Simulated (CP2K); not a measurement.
**Energy of FeSi$_{2}$ along an even scaling of the cell**

System: FeSi$_{2}$ (3 atoms in the cell).
Method: Kohn-Sham DFT of a periodic cell, PBEsol, GTH-PBE with UZH-TZVP basis, spin-polarised (CP2K 2026.2).

The 6 runs differ only in the geometry, by an even scaling of the cell at fixed fractional positions. The structure derives from an entry of the Crystallography Open Database.

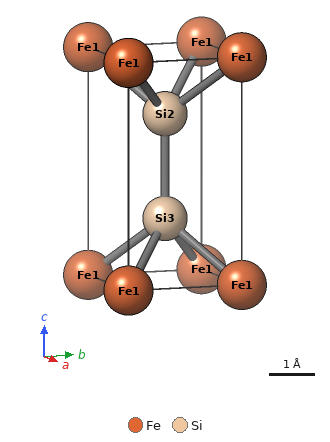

Figure 1. The structure of run 4 (ball-and-stick view of the cell of the calculation, seen slightly off an axis; atoms are numbered from 1 in the order of the input). An atom can appear more than once, as a periodic image.

### Input of run 4
```
&GLOBAL
  PROJECT fesi2_eos
  RUN_TYPE ENERGY_FORCE
  PRINT_LEVEL LOW
&END GLOBAL
&FORCE_EVAL
  METHOD QS
  STRESS_TENSOR ANALYTICAL
  &DFT
    BASIS_SET_FILE_NAME BASIS_MOLOPT_UZH
    POTENTIAL_FILE_NAME POTENTIAL_UZH
    UKS T
    MULTIPLICITY 5
    WFN_RESTART_FILE_NAME previous-RESTART.kp
    &MGRID
      CUTOFF 500
      REL_CUTOFF 60
      NGRIDS 5
    &END MGRID
    &QS
      METHOD GPW
      EPS_DEFAULT 1.0E-10
    &END QS
    &KPOINTS
      SCHEME MONKHORST-PACK 10 10 5
      GAMMA_CENTERED T
      SYMMETRY T
      SYMMETRY_BACKEND SPGLIB
    &END KPOINTS
    &SCF
      SCF_GUESS RESTART
      EPS_SCF 1.0E-6
      MAX_SCF 150
      ADDED_MOS 15 19
      CHOLESKY OFF
      EPS_EIGVAL 1.0E-7
      &DIAGONALIZATION ON
        ALGORITHM STANDARD
      &END DIAGONALIZATION
      &MIXING ON
        METHOD PULAY_MIXING
        ALPHA 0.4
        BETA 1.5
        NBUFFER 6
      &END MIXING
      &SMEAR ON
        METHOD FERMI_DIRAC
        ELECTRONIC_TEMPERATURE [K] 580.226
      &END SMEAR
    &END SCF
    &XC
      &XC_FUNCTIONAL
        &PBE
          PARAMETRIZATION PBESOL
        &END PBE
      &END XC_FUNCTIONAL
    &END XC
    &PRINT
      &KPOINTS ON
      &END KPOINTS
      &MULLIKEN ON
      &END MULLIKEN
      &MO ON
        ENERGIES T
        OCCUPATION_NUMBERS T
        &EACH
          QS_SCF 0
        &END EACH
        ADD_LAST NUMERIC
      &END MO
    &END PRINT
  &END DFT
  &SUBSYS
    &CELL
      A 2.7017753525 0.0000000000 0.0000000000
      B 0.0000000000 2.7017753525 0.0000000000
      C 0.0000000000 0.0000000000 5.1619612546
      PERIODIC XYZ
    &END CELL
    &COORD
      Fe  0.0000000000 0.0000000000 0.0000000000
      Si  1.3508876762 1.3508876762 3.7682317159
      Si  1.3508876762 1.3508876762 1.3937295387
    &END COORD
    &KIND Fe
      BASIS_SET TZVP-MOLOPT-PBE-GTH-q16
      POTENTIAL GTH-PBE-q16
      MAGNETIZATION 3.0
    &END KIND
    &KIND Si
      BASIS_SET TZVP-MOLOPT-PBE-GTH-q4
      POTENTIAL GTH-PBE-q4
    &END KIND
    &PRINT
      &ATOMIC_COORDINATES ON
      &END ATOMIC_COORDINATES
      &CELL ON
      &END CELL
      &SYMMETRY ON
      &END SYMMETRY
    &END PRINT
  &END SUBSYS
  &PRINT
    &FORCES ON
    &END FORCES
    &STRESS_TENSOR ON
    &END STRESS_TENSOR
  &END PRINT
&END FORCE_EVAL
```

Command:
```bash
OMP_NUM_THREADS=1 cp2k.psmp -i fesi2_eos.inp -o fesi2_eos.out
```

Lattice vectors (Å) and fractional positions of run 4:
```
   2.701775    0.000000    0.000000
   0.000000    2.701775    0.000000
   0.000000    0.000000    5.161961
Fe  0.000000  0.000000  0.000000
Si  0.500000  0.500000  0.730000
Si  0.500000  0.500000  0.270000
```

Run 3 differs from it as follows:
```diff
-      A 2.7017753525 0.0000000000 0.0000000000
-      B 0.0000000000 2.7017753525 0.0000000000
-      C 0.0000000000 0.0000000000 5.1619612546
+      A 2.6659860344 0.0000000000 0.0000000000
+      B 0.0000000000 2.6659860344 0.0000000000
+      C 0.0000000000 0.0000000000 5.0935828556
-      Si  1.3508876762 1.3508876762 3.7682317159
-      Si  1.3508876762 1.3508876762 1.3937295387
+      Si  1.3329930172 1.3329930172 3.7183154846
+      Si  1.3329930172 1.3329930172 1.3752673710
```

### Results, with one run withheld

| run | volume per atom (Å³) | free energy per atom, from the lowest run given (meV) | pressure (GPa) |
| --- | --- | --- | --- |
| 1 | 11.575 | 30.58 | 14.76 |
| 2 | 11.821 | 12.02 | 9.47 |
| 3 | 12.068 | ? | ? |
| 4 | 12.560 | 0.00 | −3.37 |
| 5 | 12.806 | 7.84 | −6.74 |
| 6 | 13.053 | 20.55 | −9.76 |

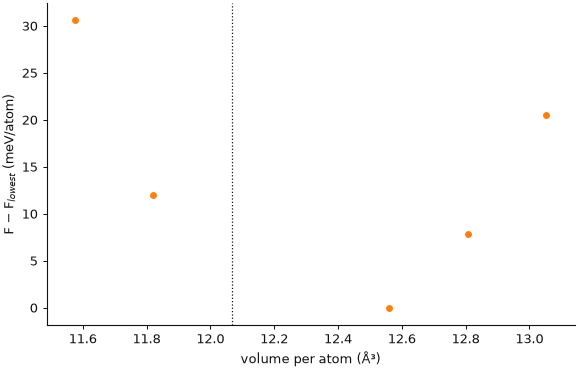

Figure 2. Free energy per atom of the runs given; the dotted line marks run 3.

Estimate the energy of run 3 from the others.

A cubic polynomial in V^(−2/3) (the Birch–Murnaghan form), fitted to the 5 runs given, misses them by under 0.01 meV per atom. With x = V^(−2/3) − 0.18726 Å⁻², it reads F = −2.4447 − 53.144 x + 4.8893e+05 x² + 1.5441e+06 x³ (meV per atom). At run 3 it gives 1.30 meV per atom, and the run itself gives 1.18. The slope of the fit gives a pressure −dF/dV of 4.59 GPa there, and the run prints 4.73 GPa. The two needn't agree exactly: the fit is approximate, and the printed stress is taken on a finite basis. The fit has its minimum at 12.335 Å³ per atom, where V d²F/dV² gives 198 GPa. Cell shape and fractional positions are held, so this is the stiffness under even scaling; the relaxed bulk modulus wasn't computed.

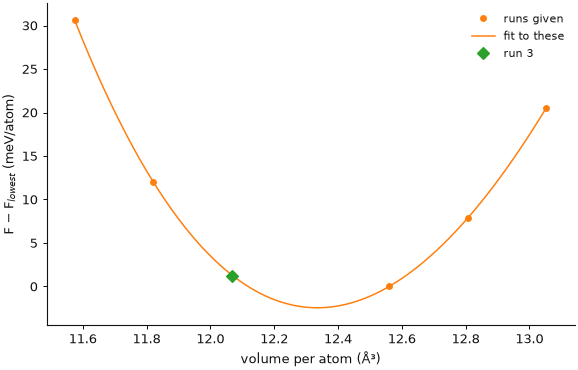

Figure 3. The fit and the withheld run.

### Some lines of the output (run 3)
```
[...]
 CELL_REF| Volume [angstrom^3]:                                        36.202546
                        Smear method:                                FERMI_DIRAC
  Step     Update method      Time    Convergence         Total energy    Change
  Fermi energy:                                                 0.44590116991761
  Total energy:                                              -131.33356329401676
  Total energy (extrapolated to T->0):                       -131.33338957927197
 MO| E(Fermi):            0.445901 a.u.         12.133588 eV
 MO| Band gap:            0.059338 a.u.          1.614658 eV
 MO| Band gap:            0.050981 a.u.          1.387277 eV
 MO| Band gap:            0.046885 a.u.          1.275808 eV
 MO| Band gap:            0.039426 a.u.          1.072847 eV
 MO| Band gap:            0.027134 a.u.          0.738344 eV
 MO| Band gap:            0.023667 a.u.          0.644014 eV
 MO| Band gap:            0.022233 a.u.          0.604999 eV
```

Cost: 6 timed runs behind this (PBEsol single point; inputs of 3 atoms) took 84 s to 1.9 min of wall time each (median 97 s), on one thread of Arm Neoverse V2. The hosts were shared with other jobs, which can slow a run.
